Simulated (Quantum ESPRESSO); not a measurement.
# Carriers in MgO, part 4 of 5

Aim: where do the bands of MgO have their extrema, how heavy are electrons and holes, and what Seebeck coefficient follows?

Quantum ESPRESSO 7.5; DFT PBEsol, scalar-relativistic, plane waves, PseudoDojo norm-conserving pseudopotentials.

So far, gap on the ground-state mesh (eV): step 2 (a first look on a coarse mesh) 3.35; step 3 (relaxation) 3.31. The relaxed cell has a = 3.492, c = 4.194 Å (conventional setting).

### 5. Bands over the whole zone

A mesh of 18×18×14 points at fixed density shows where the extrema lie and feeds the interpolation.

File nscf.in:

```
&CONTROL
  verbosity = 'high'
  calculation = 'nscf'
  prefix      = 'x'
  outdir      = './tmp'
  pseudo_dir  = './pseudo'
/
&SYSTEM
  nbnd = 26
  ibrav       = 0
  nat         = 4
  ntyp        = 2
  ecutwfc     = 84.0
  occupations = 'fixed'
/
&ELECTRONS
  diago_full_acc = .true.
  diago_thr_init = 1.0d-9
  conv_thr         = 1.0d-12
  mixing_beta      = 0.7
  electron_maxstep = 100
/
ATOMIC_SPECIES
 Mg     24.3050  Mg.upf
 O      15.9990  O.upf
CELL_PARAMETERS angstrom
     3.492436128    0.000000000    0.000000000
    -1.746218064    3.024538408    0.000000000
     0.000000000    0.000000000    4.194192828
ATOMIC_POSITIONS crystal
 Mg     0.666666667   0.333333333   0.750000000
 Mg     0.333333333   0.666666667   0.250000000
 O      0.666666667   0.333333333   0.250000000
 O      0.333333333   0.666666667   0.750000000
K_POINTS automatic
 18 18 14 0 0 0
```

Command:

```sh
OMP_NUM_THREADS=1 mpirun -n 4 pw.x -nk 4 -in nscf.in > nscf.out
```

The log of the run:

```text
[banner, memory and clock lines left out]
Program PWSCF v.7.5

     Atomic positions and unit cell read from directory:
     ./tmp/x.save/

     Message from routine setup:
     using ibrav=0 with symmetry is DISCOURAGED, use correct ibrav instead

     G-vector sticks info

     bravais-lattice index     =            0
     lattice parameter (alat)  =       6.5997  a.u.
     unit-cell volume          =     298.9734 (a.u.)^3
     number of atoms/cell      =            4
     number of atomic types    =            2
     number of electrons       =        32.00
     number of Kohn-Sham states=           26
     kinetic-energy cutoff     =      84.0000  Ry
     charge density cutoff     =     336.0000  Ry
     Exchange-correlation= PBESOL
                           (   1   4  10   8   0   0   0)

     celldm(1)=   6.599748  celldm(2)=   0.000000  celldm(3)=   0.000000
     celldm(4)=   0.000000  celldm(5)=   0.000000  celldm(6)=   0.000000

     crystal axes: (cart. coord. in units of alat)
               a(1) = (   1.000000   0.000000   0.000000 )
               a(2) = (  -0.500000   0.866025   0.000000 )
               a(3) = (   0.000000   0.000000   1.200936 )

     reciprocal axes: (cart. coord. in units 2 pi/alat)
               b(1) = (  1.000000  0.577350 -0.000000 )
               b(2) = (  0.000000  1.154701  0.000000 )
               b(3) = (  0.000000 -0.000000  0.832684 )

     PseudoPot. # 1 for Mg read from file:
     ./pseudo/Mg.upf
     Pseudo is Norm-conserving, Zval = 10.0
     Using radial grid of 1510 points,  4 beta functions with:
                l(1) =   0
                l(2) =   0
                l(3) =   1
                l(4) =   1

     PseudoPot. # 2 for O  read from file:
     ./pseudo/O.upf
     Pseudo is Norm-conserving + core correction, Zval =  6.0
     Using radial grid of  936 points,  5 beta functions with:
                l(1) =   0
                l(2) =   0
                l(3) =   1
                l(4) =   1
                l(5) =   2

     atomic species   valence    mass     pseudopotential
     Mg               10.00    24.30500     Mg( 1.00)
     O                 6.00    15.99900     O ( 1.00)

     24 Sym. Ops., with inversion, found (12 have fractional translation)

   Cartesian axes

     site n.     atom                  positions (alat units)
         1        Mg     tau(   1) = (   0.5000000   0.2886751   0.9007021  )
         2        Mg     tau(   2) = (  -0.0000000   0.5773503   0.3002340  )
         3        O      tau(   3) = (   0.5000000   0.2886751   0.3002340  )
         4        O      tau(   4) = (  -0.0000000   0.5773503   0.9007021  )

   Crystallographic axes

     site n.     atom                  positions (cryst. coord.)
         1        Mg     tau(   1) = (  0.6666667  0.3333333  0.7500000  )
         2        Mg     tau(   2) = (  0.3333333  0.6666667  0.2500000  )
         3        O      tau(   3) = (  0.6666667  0.3333333  0.2500000  )
         4        O      tau(   4) = (  0.3333333  0.6666667  0.7500000  )

     number of k points=   296
                       cart. coord. in units 2pi/alat
        k(    1) = (   0.0000000   0.0000000   0.0000000), wk =   0.0004409
        k(    2) = (   0.0000000   0.0000000   0.0594774), wk =   0.0008818
        k(    3) = (   0.0000000   0.0000000   0.1189548), wk =   0.0008818
        k(    4) = (   0.0000000   0.0000000   0.1784322), wk =   0.0008818
        k(    5) = (   0.0000000   0.0000000   0.2379096), wk =   0.0008818
        k(    6) = (   0.0000000   0.0000000   0.2973870), wk =   0.0008818
        [...]

                       cryst. coord.
        k(    1) = (   0.0000000   0.0000000   0.0000000), wk =   0.0004409
        k(    2) = (   0.0000000   0.0000000   0.0714286), wk =   0.0008818
        k(    3) = (   0.0000000   0.0000000   0.1428571), wk =   0.0008818
        k(    4) = (   0.0000000   0.0000000   0.2142857), wk =   0.0008818
        k(    5) = (   0.0000000   0.0000000   0.2857143), wk =   0.0008818
        k(    6) = (   0.0000000   0.0000000   0.3571429), wk =   0.0008818
        [...]

     Dense  grid:    31061 G-vectors     FFT dimensions: (  40,  40,  48)

     Dynamical RAM for                 wfc:       1.54 MB

     Dynamical RAM for     wfc (w. buffer):       1.54 MB

     Dynamical RAM for           str. fact:       0.95 MB

     Dynamical RAM for           local pot:       0.00 MB

     Dynamical RAM for          nlocal pot:       2.49 MB

     Dynamical RAM for                qrad:       2.10 MB

     Dynamical RAM for          rho,v,vnew:       3.18 MB

     Dynamical RAM for           G-vectors:       2.01 MB

     Dynamical RAM for          h,s,v(r/c):       0.12 MB

     Dynamical RAM for          <psi|beta>:       0.02 MB

     Dynamical RAM for                 psi:       3.08 MB

     Dynamical RAM for                hpsi:       3.08 MB

     Dynamical RAM for      wfcinit/wfcrot:       3.10 MB

     The potential is recalculated from file :
     ./tmp/x.save/charge-density

     Starting wfcs are   18 randomized atomic wfcs +    8 random wfcs

     Band Structure Calculation
     Davidson diagonalization with overlap

     Computing kpt #:     1  of    74 on this pool

     Computing kpt #:     2  of    74 on this pool

     Computing kpt #:     3  of    74 on this pool

     Computing kpt #:     4  of    74 on this pool

     Computing kpt #:     5  of    74 on this pool

     Computing kpt #:     6  of    74 on this pool

     Computing kpt #:     7  of    74 on this pool

     Computing kpt #:     8  of    74 on this pool

     Computing kpt #:     9  of    74 on this pool

     Computing kpt #:    10  of    74 on this pool

     Computing kpt #:    11  of    74 on this pool

     Computing kpt #:    12  of    74 on this pool

     Computing kpt #:    13  of    74 on this pool

     Computing kpt #:    14  of    74 on this pool

     Computing kpt #:    15  of    74 on this pool

     Computing kpt #:    16  of    74 on this pool

[...]
Computing kpt #:    67  of    74 on this pool

     Computing kpt #:    68  of    74 on this pool

     Computing kpt #:    69  of    74 on this pool

     Computing kpt #:    70  of    74 on this pool

     Computing kpt #:    71  of    74 on this pool

     Computing kpt #:    72  of    74 on this pool

     Computing kpt #:    73  of    74 on this pool

     Computing kpt #:    74  of    74 on this pool

     ethr =  1.00E-09,  avg # of iterations = 25.4

     End of band structure calculation

          k = 0.0000 0.0000 0.0000 (  3899 PWs)   bands (ev):

   -65.9881 -65.9758 -33.0002 -32.9818 -32.9818 -32.9549 -32.9549 -32.9254
   -10.8294  -9.4215   2.3056   4.2221   4.2221   5.1470   5.1470   5.9421
     9.2474  15.2854  17.9649  18.3538  18.3538  21.4495  21.4495  21.5132
    21.5132  22.2388

          k = 0.0000 0.0000 0.0595 (  3899 PWs)   bands (ev):

   -65.9880 -65.9759 -32.9994 -32.9814 -32.9814 -32.9553 -32.9553 -32.9265
   -10.8115  -9.4385   2.3280   4.2328   4.2328   5.1346   5.1346   5.8346
     9.3612  15.1820  18.0703  18.3297  18.3297  21.2868  21.2868  21.6272
    21.6272  22.2804

          k = 0.0000 0.0000 0.1190 (  3911 PWs)   bands (ev):

   -65.9875 -65.9764 -32.9970 -32.9804 -32.9804 -32.9563 -32.9563 -32.9296
   -10.7589  -9.4888   2.3963   4.2645   4.2645   5.0980   5.0980   5.5511
     9.6654  14.8976  18.2766  18.2766  18.3675  20.8871  20.8871  21.9460
    21.9460  22.3951

          k = 0.0000 0.0000 0.1784 (  3923 PWs)   bands (ev):

   -65.9868 -65.9771 -32.9930 -32.9788 -32.9788 -32.9578 -32.9578 -32.9345
   -10.6740  -9.5705   2.5133   4.3160   4.3160   5.0394   5.0394   5.1657
    10.0917  14.4830  18.2347  18.2347  18.8223  20.3923  20.3923  22.4184
    22.4184  22.5474

     [... levels at further points cut ...]
          k = 0.3333 0.5774-0.4163 (  3864 PWs)   bands (ev):

   -65.9811 -65.9811 -33.0101 -33.0101 -32.9768 -32.9768 -32.9356 -32.9356
    -9.7705  -9.7705   2.3432   2.3432   3.4605   3.4605   5.5689   5.5689
    13.9419  13.9419  16.6528  16.6528  18.8826  18.8826  23.3818  23.3818
    24.0706  24.0706

     highest occupied, lowest unoccupied level (ev):     5.9421    9.2474

     XML data file, pseudopotentials, collected wavefunctions
```

Elapsed: 49 s, on 4 MPI ranks of Arm Neoverse V1, shared host; peak memory 0.08 GiB; 3.3 min of CPU time.

Numbers from this step:

* gap on the band mesh: 3.305 eV

### 6. Bands along a path

Eigenvalues along a path through the zone show the dispersion between the points of the mesh.

A path through the symmetry points, for the eye.

bands.in, as its differences from nscf.in of step 5:

```diff
@@ -2,3 +2,3 @@
   verbosity = 'high'
-  calculation = 'nscf'
+  calculation = 'bands'
   prefix      = 'x'
@@ -34,3 +34,12 @@
  O      0.333333333   0.666666667   0.750000000
-K_POINTS automatic
- 18 18 14 0 0 0
+K_POINTS crystal
+ 75
+   0.000000000  0.000000000  0.000000000 1
+   0.062500000  0.000000000  0.000000000 1
+   0.125000000  0.000000000  0.000000000 1
+   0.187500000  0.000000000  0.000000000 1
+   0.250000000  0.000000000  0.000000000 1
+   0.312500000  0.000000000  0.000000000 1
+   0.375000000  0.000000000  0.000000000 1
+   0.437500000  0.000000000  0.000000000 1
+      [... 67 more points cut here ...]
```

Command:

```sh
OMP_NUM_THREADS=1 mpirun -n 4 pw.x -nk 4 -in bands.in > bands.out
```

The log of the run:

```text
[banner, memory and clock lines left out]
Program PWSCF v.7.5

     Atomic positions and unit cell read from directory:
     ./tmp/x.save/

     Message from routine setup:
     using ibrav=0 with symmetry is DISCOURAGED, use correct ibrav instead

     G-vector sticks info

     bravais-lattice index     =            0
     lattice parameter (alat)  =       6.5997  a.u.
     unit-cell volume          =     298.9734 (a.u.)^3
     number of atoms/cell      =            4
     number of atomic types    =            2
     number of electrons       =        32.00
     number of Kohn-Sham states=           26
     kinetic-energy cutoff     =      84.0000  Ry
     charge density cutoff     =     336.0000  Ry
     Exchange-correlation= PBESOL
                           (   1   4  10   8   0   0   0)

     celldm(1)=   6.599748  celldm(2)=   0.000000  celldm(3)=   0.000000
     celldm(4)=   0.000000  celldm(5)=   0.000000  celldm(6)=   0.000000

     crystal axes: (cart. coord. in units of alat)
               a(1) = (   1.000000   0.000000   0.000000 )
               a(2) = (  -0.500000   0.866025   0.000000 )
               a(3) = (   0.000000   0.000000   1.200936 )

     reciprocal axes: (cart. coord. in units 2 pi/alat)
               b(1) = (  1.000000  0.577350 -0.000000 )
               b(2) = (  0.000000  1.154701  0.000000 )
               b(3) = (  0.000000 -0.000000  0.832684 )

     PseudoPot. # 1 for Mg read from file:
     ./pseudo/Mg.upf
     Pseudo is Norm-conserving, Zval = 10.0
     Using radial grid of 1510 points,  4 beta functions with:
                l(1) =   0
                l(2) =   0
                l(3) =   1
                l(4) =   1

     PseudoPot. # 2 for O  read from file:
     ./pseudo/O.upf
     Pseudo is Norm-conserving + core correction, Zval =  6.0
     Using radial grid of  936 points,  5 beta functions with:
                l(1) =   0
                l(2) =   0
                l(3) =   1
                l(4) =   1
                l(5) =   2

     atomic species   valence    mass     pseudopotential
     Mg               10.00    24.30500     Mg( 1.00)
     O                 6.00    15.99900     O ( 1.00)

     24 Sym. Ops., with inversion, found (12 have fractional translation)

   Cartesian axes

     site n.     atom                  positions (alat units)
         1        Mg     tau(   1) = (   0.5000000   0.2886751   0.9007021  )
         2        Mg     tau(   2) = (  -0.0000000   0.5773503   0.3002340  )
         3        O      tau(   3) = (   0.5000000   0.2886751   0.3002340  )
         4        O      tau(   4) = (  -0.0000000   0.5773503   0.9007021  )

   Crystallographic axes

     site n.     atom                  positions (cryst. coord.)
         1        Mg     tau(   1) = (  0.6666667  0.3333333  0.7500000  )
         2        Mg     tau(   2) = (  0.3333333  0.6666667  0.2500000  )
         3        O      tau(   3) = (  0.6666667  0.3333333  0.2500000  )
         4        O      tau(   4) = (  0.3333333  0.6666667  0.7500000  )

     number of k points=    75
                       cart. coord. in units 2pi/alat
        k(    1) = (   0.0000000   0.0000000   0.0000000), wk =   0.0266667
        k(    2) = (   0.0625000   0.0360844   0.0000000), wk =   0.0266667
        k(    3) = (   0.1250000   0.0721688   0.0000000), wk =   0.0266667
        k(    4) = (   0.1875000   0.1082532   0.0000000), wk =   0.0266667
        k(    5) = (   0.2500000   0.1443376   0.0000000), wk =   0.0266667
        k(    6) = (   0.3125000   0.1804220   0.0000000), wk =   0.0266667
        [...]

                       cryst. coord.
        k(    1) = (   0.0000000   0.0000000   0.0000000), wk =   0.0266667
        k(    2) = (   0.0625000   0.0000000   0.0000000), wk =   0.0266667
        k(    3) = (   0.1250000   0.0000000   0.0000000), wk =   0.0266667
        k(    4) = (   0.1875000   0.0000000   0.0000000), wk =   0.0266667
        k(    5) = (   0.2500000   0.0000000   0.0000000), wk =   0.0266667
        k(    6) = (   0.3125000   0.0000000   0.0000000), wk =   0.0266667
        [...]

     Dense  grid:    31061 G-vectors     FFT dimensions: (  40,  40,  48)

     Dynamical RAM for                 wfc:       1.54 MB

     Dynamical RAM for     wfc (w. buffer):       1.54 MB

     Dynamical RAM for           str. fact:       0.95 MB

     Dynamical RAM for           local pot:       0.00 MB

     Dynamical RAM for          nlocal pot:       2.49 MB

     Dynamical RAM for                qrad:       2.10 MB

     Dynamical RAM for          rho,v,vnew:       3.18 MB

     Dynamical RAM for           G-vectors:       2.01 MB

     Dynamical RAM for          h,s,v(r/c):       0.12 MB

     Dynamical RAM for          <psi|beta>:       0.02 MB

     Dynamical RAM for                 psi:       3.08 MB

     Dynamical RAM for                hpsi:       3.08 MB

     Dynamical RAM for      wfcinit/wfcrot:       3.10 MB

     The potential is recalculated from file :
     ./tmp/x.save/charge-density

     Starting wfcs are   18 randomized atomic wfcs +    8 random wfcs

     Band Structure Calculation
     Davidson diagonalization with overlap

     Computing kpt #:     1  of    19 on this pool

     Computing kpt #:     2  of    19 on this pool

     Computing kpt #:     3  of    19 on this pool

     Computing kpt #:     4  of    19 on this pool

     Computing kpt #:     5  of    19 on this pool

     Computing kpt #:     6  of    19 on this pool

     Computing kpt #:     7  of    19 on this pool

     Computing kpt #:     8  of    19 on this pool

     Computing kpt #:     9  of    19 on this pool

     Computing kpt #:    10  of    19 on this pool

     Computing kpt #:    11  of    19 on this pool

     Computing kpt #:    12  of    19 on this pool

     Computing kpt #:    13  of    19 on this pool

     Computing kpt #:    14  of    19 on this pool

     Computing kpt #:    15  of    19 on this pool

     Computing kpt #:    16  of    19 on this pool

     Computing kpt #:    17  of    19 on this pool

     Computing kpt #:    18  of    19 on this pool

     Computing kpt #:    19  of    19 on this pool

     ethr =  1.00E-09,  avg # of iterations = 23.3

     End of band structure calculation

          k = 0.0000 0.0000 0.0000 (  3899 PWs)   bands (ev):

   -65.9881 -65.9758 -33.0002 -32.9818 -32.9818 -32.9549 -32.9549 -32.9254
   -10.8294  -9.4215   2.3056   4.2221   4.2221   5.1470   5.1470   5.9421
     9.2474  15.2854  17.9649  18.3538  18.3538  21.4495  21.4495  21.5132
    21.5132  22.2388

          k = 0.0625 0.0361 0.0000 (  3883 PWs)   bands (ev):

   -65.9880 -65.9758 -32.9995 -32.9822 -32.9821 -32.9557 -32.9549 -32.9260
   -10.8090  -9.4238   2.3363   4.1611   4.1892   5.0341   5.1669   5.9104
     9.4299  15.3897  17.8987  18.0798  18.4274  21.2661  21.2877  21.2990
    21.5187  22.6062

          k = 0.1250 0.0722 0.0000 (  3899 PWs)   bands (ev):

   -65.9876 -65.9761 -32.9975 -32.9836 -32.9831 -32.9579 -32.9547 -32.9277
   -10.7494  -9.4319   2.4271   3.9703   4.1032   4.7805   5.2158   5.8168
     9.9039  15.6834  17.4763  17.6833  18.6404  20.7942  20.8027  20.8923
    21.7260  23.4973

          k = 0.1875 0.1083 0.0000 (  3879 PWs)   bands (ev):

   -65.9870 -65.9765 -32.9943 -32.9856 -32.9845 -32.9612 -32.9544 -32.9306
   -10.6555  -9.4482   2.5743   3.6534   3.9899   4.5264   5.2740   5.6658
    10.5337  16.0666  16.8758  17.3085  18.9691  20.2246  20.2566  20.5851
    22.0719  24.6241

     [... levels at further points cut ...]
          k = 0.3333 0.5774 0.0000 (  3900 PWs)   bands (ev):

   -65.9811 -65.9811 -32.9977 -32.9824 -32.9824 -32.9613 -32.9613 -32.9560
    -9.8515  -9.8515   2.3098   3.7561   3.7561   4.1336   4.1336   5.0512
    13.0959  14.8241  16.6231  16.6231  19.3442  19.9490  19.9490  21.6642
    21.6642  25.7400

     XML data file, pseudopotentials, collected wavefunctions
```

Wall time 13 s (4 MPI ranks); peak memory 0.09 GiB.

Electronic bands along the path, in eV, zero at the Fermi or highest occupied level of the dense run; v1 is the highest filled band, c1 the lowest empty one:

| point | v4 | v3 | v2 | v1 | c1 | c2 |
| --- | --- | --- | --- | --- | --- | --- |
| Γ | -1.72 | -0.80 | -0.80 | 0.00 | 3.31 | 9.34 |
| M | -2.33 | -1.97 | -1.29 | -0.52 | 6.85 | 8.95 |
| K | -2.19 | -1.81 | -1.81 | -0.89 | 7.15 | 8.88 |
| Γ | -1.72 | -0.80 | -0.80 | 0.00 | 3.31 | 9.34 |
| A | -1.27 | -1.27 | -1.27 | -1.27 | 6.33 | 6.33 |
| L | -1.53 | -1.53 | -0.81 | -0.81 | 7.17 | 7.17 |
| H | -2.48 | -2.48 | -0.37 | -0.37 | 8.00 | 8.00 |
| A | -1.27 | -1.27 | -1.27 | -1.27 | 6.33 | 6.33 |
| jump to L | -1.53 | -1.53 | -0.81 | -0.81 | 7.17 | 7.17 |
| M | -2.33 | -1.97 | -1.29 | -0.52 | 6.85 | 8.95 |
| jump to H | -2.48 | -2.48 | -0.37 | -0.37 | 8.00 | 8.00 |
| K | -2.19 | -1.81 | -1.81 | -0.89 | 7.15 | 8.88 |

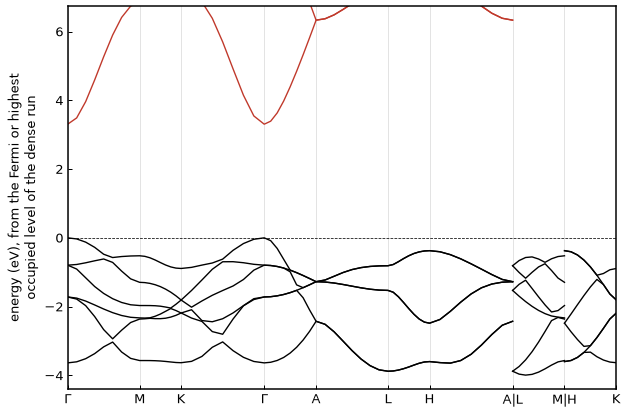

Electronic bands along the path; lines of filled and empty bands in two colours.

On this path the gap is direct, 3.31 eV, with the valence top at Γ and the conduction bottom at Γ.

[end of part 4 of 5]

[Launcher and loader lines and one remark on files are left out of these logs.]

[Logs are printed without paths, hosts, clocks, repeated set-up lines and the standing remarks that a program may print on its own settings, such as how far it seeks lower states.]

[Hosts, paths, dates, database ids (printed as entryN), source tags and the programs' standing remarks are cut or masked in the printed files.]
